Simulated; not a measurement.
**H3S+ (triplet): correlated methods under varied settings at distance S1–H3 = 1.360 Å**

What do other methods and options give for H3S+ (triplet) at this geometry, and how long do they take?

Method: the settings change from run to run; program: unnamed code, Gaussian basis.

14 further runs of the same task are left out: 7 that didn't finish, 7 set aside as unsound or not needed.

## Step 1: The geometry

The geometry derives from a PBE0/def2-TZVP stationary point (not a proven minimum). One bond is set to the value named and the two fragments are kept rigid.

4 atoms, charge 1, spin multiplicity 3.

Atoms are counted from 1 here; the program's logs count them from 0.

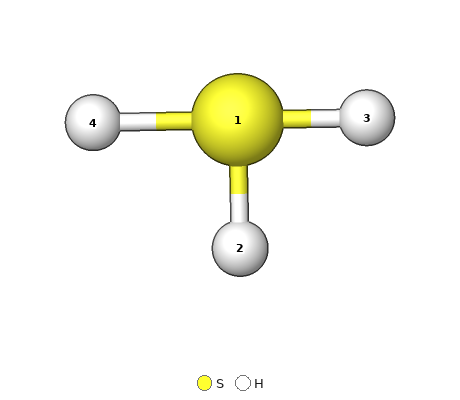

The structure; sulfur yellow, hydrogen white; atoms are numbered from 1 in the order of the file.

## Step 2: CASCI(4,7)/6-31G

in.yaml

```yaml
crystal:
  periodic: [false, false, false]
  atoms:
    - {symbol: S, position_ang: [0.000000, -0.039098, 0.004600]}
    - {symbol: H, position_ang: [0.000000, 1.318382, 0.004600]}
    - {symbol: H, position_ang: [0.000000, -0.037388, 1.364599]}
    - {symbol: H, position_ang: [0.000000, -0.037187, -1.515527]}
basis:
  gaussian: {orbitals: 6-31G, fitting: {mean_field: def2-universal-jkfit}}
total_charge: 1
magnetization: {spin_polarized: false, initial_magnetization: 2}
correlation: {active_space: {window: {electrons: 4, orbitals: 7}, fixed_orbitals: true}}
scf: {lower_state_search: full}
```

The run is started by

```console
$ dft run in.yaml --threads 1 --pin off --events-out ev --progress --plain --max-ram 2393MiB
```

The program printed:

```text
Functional definition: HF
  name "HF"
  cite "Fock, Z. Phys. 61, 126 (1930) doi:10.1007/BF01340294"
  parent pbe
  exchange = exact_x
  correlation = 0
182 factors; integrals over basis functions are off by at most 1.1e-1 eV
mean field evaluation 1: about -10848.8628 eV, gradient 8.3e0 eV
mean field evaluation 2: about -10849.2008 eV, gradient 1.5e0 eV
mean field evaluation 4: about -10849.2470 eV, gradient 4.2e-1 eV
mean field evaluation 8: about -10831.5772 eV, gradient 3.8e1 eV
mean field evaluation 16: about -10849.2379 eV, gradient 6.0e-1 eV
mean field evaluation 32: about -10849.2381 eV, gradient 9.3e-1 eV
mean field -10849.25564583 eV, -398.7027910946 hartree, gradient 1.4e-6 eV, S^2 2.000000; 4 other end points of the search recorded, 0 dependent functions left out
reference -10849.25564583 eV, -398.7027910946 hartree; 10, 8 occupied and 9, 11 virtual orbitals, 182 factors
state -10849.56312715 eV, -398.7140908246 hartree
Total energy: -10849.56312715 eV, -398.7140908246 hartree
```

It took 0.15 s on 1 thread of Arm Neoverse V1, shared host.

From the report: 220 determinants; active occupations 1.98, 1.00, 1.00, 0.01, 0.00, 0.00, 0.00.

## Step 3: CCSDT(Q) on ROHF/6-31G

in.yaml

```yaml
crystal:
  periodic: [false, false, false]
  atoms:
    - {symbol: S, position_ang: [0.000000, -0.039098, 0.004600]}
    - {symbol: H, position_ang: [0.000000, 1.318382, 0.004600]}
    - {symbol: H, position_ang: [0.000000, -0.037388, 1.364599]}
    - {symbol: H, position_ang: [0.000000, -0.037187, -1.515527]}
basis:
  gaussian: {orbitals: 6-31G}
total_charge: 1
magnetization: {spin_polarized: false, initial_magnetization: 2}
correlation: {method: ccsdt_q, electrons: valence}
```

The command is unchanged.

The program printed:

```text
Functional definition: HF
  name "HF"
  cite "Fock, Z. Phys. 61, 126 (1930) doi:10.1007/BF01340294"
  parent pbe
  exchange = exact_x
  correlation = 0
388 factors; integrals over basis functions are off by at most 6.7e-8 eV
mean field evaluation 1: about -10848.8563 eV, gradient 8.3e0 eV
mean field evaluation 2: about -10848.8628 eV, gradient 8.3e0 eV
mean field evaluation 4: about -10849.2346 eV, gradient 6.9e-1 eV
mean field evaluation 8: about -10849.2563 eV, gradient 9.7e-3 eV
mean field evaluation 16: about -10849.2400 eV, gradient 4.2e-1 eV
mean field -10849.25633713 eV, -398.7028164994 hartree, gradient 2.2e-6 eV, S^2 2.000000; 0 other end points of the search recorded, 0 dependent functions left out
5 core orbitals not correlated: weight in the atoms' cores, before any rotation towards them, 1.000 or more for the frozen orbitals, at most 0.000 for the correlated occupied ones
reference -10849.25633713 eV, -398.7028164994 hartree; 5, 3 occupied and 9, 11 virtual orbitals, 388 factors
second order -1.44563166 eV of doubles, -0.10393384 eV of singles
cycle   1  -1.90005021 eV  change   -3.5e-1 eV  update   5.3e-2
cycle   2  -2.09922608 eV  change   -2.0e-1 eV  update   2.5e-2
cycle   3  -2.11971098 eV  change   -2.0e-2 eV  update   8.9e-3
cycle   4  -2.12305896 eV  change   -3.3e-3 eV  update   3.2e-3
cycle   5  -2.12276721 eV  change    2.9e-4 eV  update   8.7e-4
cycle   6  -2.12278090 eV  change   -1.4e-5 eV  update   2.8e-4
cycle   7  -2.12284618 eV  change   -6.5e-5 eV  update   9.2e-5
cycle   8  -2.12282684 eV  change    1.9e-5 eV  update   3.9e-5
cycle   9  -2.12282283 eV  change    4.0e-6 eV  update   1.5e-5
cycle  10  -2.12283337 eV  change   -1.1e-5 eV  update   5.2e-6
cycle  11  -2.12283403 eV  change   -6.7e-7 eV  update   1.9e-6
cycle  12  -2.12283342 eV  change    6.1e-7 eV  update   6.5e-7
perturbative correction -0.00053555 eV, -0.0000196810 hartree
Total energy: -10851.37970610 eV, -398.7808488698 hartree
```

Run time: 1.7 s. Hardware: 1 thread of Arm Neoverse V1, shared host.

From the report: correlation -2.1234 eV; T1 0.025; largest double amplitude 0.10.

## Step 4: CCSDT(Q) on UHF/6-31G

in.yaml: that of step 3 with these lines changed.

```diff
@@ -10,3 +10,3 @@
 total_charge: 1
-magnetization: {spin_polarized: false, initial_magnetization: 2}
-correlation: {method: ccsdt_q, electrons: valence}
+magnetization: {spin_polarized: true, initial_magnetization: 2}
+correlation: {method: ccsdt_q, electrons: all}
```

The command is unchanged.

The program printed:

```text
Functional definition: HF
  name "HF"
  cite "Fock, Z. Phys. 61, 126 (1930) doi:10.1007/BF01340294"
  parent pbe
  exchange = exact_x
  correlation = 0
388 factors; integrals over basis functions are off by at most 6.7e-8 eV
mean field evaluation 1: about -10848.8575 eV, gradient 7.3e0 eV
mean field evaluation 2: about -10848.8648 eV, gradient 7.3e0 eV
mean field evaluation 4: about -10849.4390 eV, gradient 1.0e0 eV
mean field evaluation 8: about -10849.4601 eV, gradient 5.8e-3 eV
mean field evaluation 16: about -10849.4496 eV, gradient 3.3e-1 eV
mean field -10849.46012044 eV, -398.7103053979 hartree, gradient 2.0e-6 eV, S^2 2.028844; 0 other end points of the search recorded, 0 dependent functions left out
reference -10849.46012044 eV, -398.7103053979 hartree; 10, 8 occupied and 9, 11 virtual orbitals, 388 factors
second order -1.44033176 eV of doubles, -0.00000000 eV of singles
cycle   1  -1.75890224 eV  change   -3.2e-1 eV  update   5.1e-2
cycle   2  -1.96968429 eV  change   -2.1e-1 eV  update   2.5e-2
cycle   3  -1.99248182 eV  change   -2.3e-2 eV  update   8.0e-3
cycle   4  -1.99653220 eV  change   -4.1e-3 eV  update   3.2e-3
cycle   5  -1.99683501 eV  change   -3.0e-4 eV  update   1.3e-3
cycle   6  -1.99718599 eV  change   -3.5e-4 eV  update   4.3e-4
cycle   7  -1.99723434 eV  change   -4.8e-5 eV  update   1.1e-4
cycle   8  -1.99721832 eV  change    1.6e-5 eV  update   4.7e-5
cycle   9  -1.99721154 eV  change    6.8e-6 eV  update   2.0e-5
cycle  10  -1.99722113 eV  change   -9.6e-6 eV  update   7.3e-6
cycle  11  -1.99722167 eV  change   -5.3e-7 eV  update   2.8e-6
cycle  12  -1.99722097 eV  change    7.0e-7 eV  update   8.9e-7
perturbative correction -0.00039533 eV, -0.0000145281 hartree
Total energy: -10851.45773673 eV, -398.7837164427 hartree
```

Run time: 6 s. Hardware: 1 thread of Arm Neoverse V1, shared host.

From the report: ⟨S²⟩ of the determinant 2.029 (pure triplet: 2.00); correlation -1.9976 eV; T1 0.009; largest double amplitude 0.10.

## Step 5: CCSD(T)/6-31G*

in.yaml: that of step 4 with these lines changed.

```diff
@@ -8,5 +8,8 @@
 basis:
-  gaussian: {orbitals: 6-31G}
+  gaussian: {orbitals: "6-31G*"}
 total_charge: 1
 magnetization: {spin_polarized: true, initial_magnetization: 2}
-correlation: {method: ccsdt_q, electrons: all}
+hamiltonian: {xc: {name: PBE0}}
+correlation: {method: ccsd_t, electrons: valence, diis_vectors: 2}
+accuracy: high
+scf: {omitted_lower_state_checks: [cluster_reference]}
```

Same command.

The program printed:

```text
Functional definition: PBE0
  name "PBE0"
  cite "Adamo & Barone, J. Chem. Phys. 110, 6158 (1999) doi:10.1063/1.478522"
  cite "Perdew, Burke & Ernzerhof, Phys. Rev. Lett. 77, 3865 (1996) doi:10.1103/PhysRevLett.77.3865"
  parent pbe
  parameter a = 0.25
  parameter kappa = 0.804
  parameter beta = 0.06672455060314922
  exchange = (1 - a)*pbe_x(kappa = kappa, mu = beta*pi^2/3) + a*exact_x
  correlation = pbe_c(beta = beta)
these checks for a lower state are left out or cut short: cluster_reference
447 factors; integrals over basis functions are off by at most 2.9e-9 eV
mean field evaluation 1: about -10865.4664 eV, gradient 1.1e1 eV
mean field evaluation 2: about -10865.4538 eV, gradient 1.1e1 eV
mean field evaluation 4: about -10866.1741 eV, gradient 6.1e-1 eV
mean field evaluation 8: about -10866.1792 eV, gradient 9.7e-3 eV
mean field evaluation 16: about -10866.1792 eV, gradient 9.4e-7 eV
mean field -10866.17919680 eV, -399.3247201215 hartree, gradient 2.5e-8 eV, S^2 2.009834; 0 other end points of the search recorded, 0 dependent functions left out
5 core orbitals not correlated: weight in the atoms' cores, before any rotation towards them, 1.000 or more for the frozen orbitals, at most 0.000 for the correlated occupied ones
reference -10851.23267379 eV, -398.7754455321 hartree; 5, 3 occupied and 15, 17 virtual orbitals, 447 factors
second order -2.90890122 eV of doubles, -0.09288440 eV of singles
cycle   1  -3.45281988 eV  change   -4.5e-1 eV  update   4.8e-2
cycle   2  -3.62643599 eV  change   -1.7e-1 eV  update   1.9e-2
cycle   3  -3.64042938 eV  change   -1.4e-2 eV  update   5.4e-3
cycle   4  -3.64071471 eV  change   -2.9e-4 eV  update   1.7e-3
cycle   5  -3.64063488 eV  change    8.0e-5 eV  update   6.0e-4
cycle   6  -3.64086268 eV  change   -2.3e-4 eV  update   2.1e-4
cycle   7  -3.64091234 eV  change   -5.0e-5 eV  update   9.4e-5
cycle   8  -3.64094737 eV  change   -3.5e-5 eV  update   3.1e-5
cycle   9  -3.64095293 eV  change   -5.6e-6 eV  update   9.9e-6
cycle  10  -3.64095634 eV  change   -3.4e-6 eV  update   3.7e-6
cycle  11  -3.64095612 eV  change    2.3e-7 eV  update   1.7e-6
cycle  12  -3.64095589 eV  change    2.3e-7 eV  update   9.0e-7
cycle  13  -3.64095546 eV  change    4.3e-7 eV  update   3.9e-7
cycle  14  -3.64095541 eV  change    5.6e-8 eV  update   1.9e-7
cycle  15  -3.64095533 eV  change    7.3e-8 eV  update   8.2e-8
cycle  16  -3.64095536 eV  change   -2.9e-8 eV  update   4.1e-8
cycle  17  -3.64095536 eV  change  -5.8e-10 eV  update   2.3e-8
cycle  18  -3.64095537 eV  change   -9.5e-9 eV  update   1.5e-8
cycle  19  -3.64095542 eV  change   -4.4e-8 eV  update   4.7e-8
cycle  20  -3.64095543 eV  change   -1.1e-8 eV  update   1.7e-8
cycle  21  -3.64095543 eV  change   -1.6e-9 eV  update   6.5e-9
cycle  22  -3.64095543 eV  change   -1.3e-9 eV  update   2.5e-9
cycle  23  -3.64095543 eV  change  -4.3e-11 eV  update  9.0e-10
perturbative correction -0.07689926 eV, -0.0028259957 hartree
Total energy: -10854.95052848 eV, -398.9120741719 hartree
Checks for a lower state left out: cluster_reference
```

Run time: 1.9 s. Hardware: 1 thread of Arm Neoverse V1, shared host.

From the report: ⟨S²⟩ of the determinant 2.010 (pure triplet: 2.00); correlation -3.7179 eV; T1 0.010; largest double amplitude 0.08. The orbitals are Kohn-Sham ones, so correlation energy and T1 don't compare with those on Hartree-Fock orbitals.

## Step 6: NEVPT2(4,10)/6-31G

in.yaml

```yaml
crystal:
  periodic: [false, false, false]
  atoms:
    - {symbol: S, position_ang: [0.000000, -0.039098, 0.004600]}
    - {symbol: H, position_ang: [0.000000, 1.318382, 0.004600]}
    - {symbol: H, position_ang: [0.000000, -0.037388, 1.364599]}
    - {symbol: H, position_ang: [0.000000, -0.037187, -1.515527]}
basis:
  gaussian: {orbitals: 6-31G}
total_charge: 1
magnetization: {spin_polarized: false, initial_magnetization: 2}
correlation: {method: sc_nevpt2, electrons: outside_noble_gas, active_space: {window: {electrons: 4, orbitals: 10}}}
```

Same command.

The program printed:

```text
Functional definition: HF
  name "HF"
  cite "Fock, Z. Phys. 61, 126 (1930) doi:10.1007/BF01340294"
  parent pbe
  exchange = exact_x
  correlation = 0
236 factors; integrals over basis functions are off by at most 3.0e-4 eV
mean field evaluation 1: about -10848.8559 eV, gradient 8.3e0 eV
mean field evaluation 2: about -10848.8626 eV, gradient 8.3e0 eV
mean field evaluation 4: about -10849.2343 eV, gradient 6.9e-1 eV
mean field evaluation 8: about -10849.2561 eV, gradient 1.0e-2 eV
mean field -10849.25610466 eV, -398.7028079563 hartree, gradient 2.2e-6 eV, S^2 2.000000; 0 other end points of the search recorded, 0 dependent functions left out
reference -10849.25610466 eV, -398.7028079563 hartree; 10, 8 occupied and 9, 11 virtual orbitals, 236 factors
state -10850.14465825 eV, -398.7354616985 hartree
state -10850.14465825 eV, -398.7354616985 hartree; corrected -10851.02426950 eV, -398.7677868157 hartree
state -10849.91905453 eV, -398.7271709147 hartree
state -10849.91905453 eV, -398.7271709147 hartree; corrected -10850.94333376 eV, -398.7648124821 hartree
state -10850.14465825 eV, -398.7354616985 hartree; corrected -10851.02426950 eV, -398.7677868157 hartree
Total energy: -10851.02426950 eV, -398.7677868157 hartree
```

It took 7.5 s on 1 thread of Arm Neoverse V1, shared host.

From the report: 928 determinants; active occupations 1.96, 1.00, 1.00, 0.03, 0.00, 0.00, 0.00, 0.00, 0.00, 0.00.

## Step 7: All runs side by side

Where basis and cores are those of an earlier FCI/6-31G run (-10851.3799 eV), and the state is the same kind, the miss against it is given.

```
                            level         correlated  functions  energy (eV)  from FCI (meV)    time
                 CASCI(4,7)/6-31G                            19  -10849.5631          1816.8  0.15 s
           CCSDT(Q) on ROHF/6-31G            valence         19  -10851.3797             0.2   1.7 s
            CCSDT(Q) on UHF/6-31G                all         19  -10851.4577                     6 s
CCSD(T)/6-31G* (on PBE0 orbitals)            valence         25  -10854.9505                   1.9 s
               NEVPT2(4,10)/6-31G  outside noble gas         19  -10851.0243           355.6   7.5 s
```

## Step 8: Summary of results

```
quantity                      value
    runs                          5
quickest   CASCI(4,7)/6-31G, 0.15 s
 slowest  NEVPT2(4,10)/6-31G, 7.5 s
```

In words: Total energies in different bases, with other cores or another treatment of relativity can't be set against each other. NEVPT2(4,10)/6-31G took 50 times as long as CASCI(4,7)/6-31G; the jobs differ in more than the method. Among the correlated runs with a miss given, it spans +0 to +356 meV. Hartree-Fock, CASSCF and CASCI lack dynamic correlation by design.
